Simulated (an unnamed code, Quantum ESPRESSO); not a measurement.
The system is GaN, space group P6_3mc.

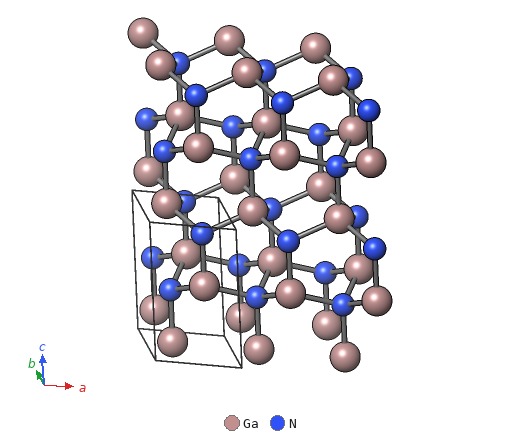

The structure (gallium pink, nitrogen blue). 3×2×2 cells are drawn. Some periodic images of atoms are drawn too.

Symmetry: P6_3mc, No. 186, hexagonal system. Conventional cell: a = 3.150 Å, b = 3.150 Å, c = 5.136 Å, α = 90.00°, β = 90.00°, γ = 120.00°. Nearest to Ga lie 4 N at 1.93 Å. Nearest to N lie 4 Ga at 1.93 Å. Farther neighbours and most contacts between anions are not listed.

```xyz
4
Lattice="3.1502 0.0000 0.0000 -1.5751 2.7281 0.0000 0.0000 0.0000 5.1358" Properties=species:S:1:pos:R:3 pbc="T T T"
Ga    0.0000    1.8187   -0.0036
Ga    1.5751    0.9094    2.5643
N     0.0000    1.8187    1.9295
N     1.5751    0.9094    4.4974
```

Method: DFT LDA, scalar-relativistic, plane waves, PseudoDojo norm-conserving pseudopotentials (unnamed code). Run with cutoff 1142.88 eV, 12×12×6 k-mesh, fixed occupations.

The database entry behind the starting cell differs from later determinations by our own check (about 0.3 % short, ideal inner coordinate), so it need not match the best structure at ambient conditions.

What does the calculation give for the Born charge (rows field, columns displacement)?

Neutrality makes the Born charges add up to zero. The most electronegative element, N, alone carries negative charge. Symmetry leaves 2 kinds of site among the 4 atoms, and equivalent atoms share their principal values. Mean Born charge (rows field, columns displacement): Ga1 2.65, N3 -2.65 e.

Born charge (rows field, columns displacement) (e), principal values of the symmetric part by kind of site:

```
atom  atoms with these values    low  middle   high   mean
 Ga1                        2   2.60    2.60   2.74   2.65
  N3                        2  -2.74   -2.60  -2.60  -2.65
```

In full for Ga1:

```
2.60 0.00 0.00
0.00 2.60 0.00
0.00 0.00 2.74
```

Measured cost: 2.4 min on 16 threads of Arm Neoverse V2, shared host (unnamed code, DFPT phonons and Raman tensors, LDA, GaN, 4 atoms, k-mesh 12×12×6, cutoff 1142.9 eV).

[Host names and launcher messages were left out of these logs when they were recorded.]

[Logs are printed without paths, hosts, clocks, repeated set-up lines and the standing remarks that a program may print on its own settings, such as how far it seeks lower states.]

[Hosts, paths, dates, database ids (printed as entryN), source tags and the programs' standing remarks are cut or masked in the printed files.]

[This study's Quantum ESPRESSO runs used a patched development version (8.0dev).]
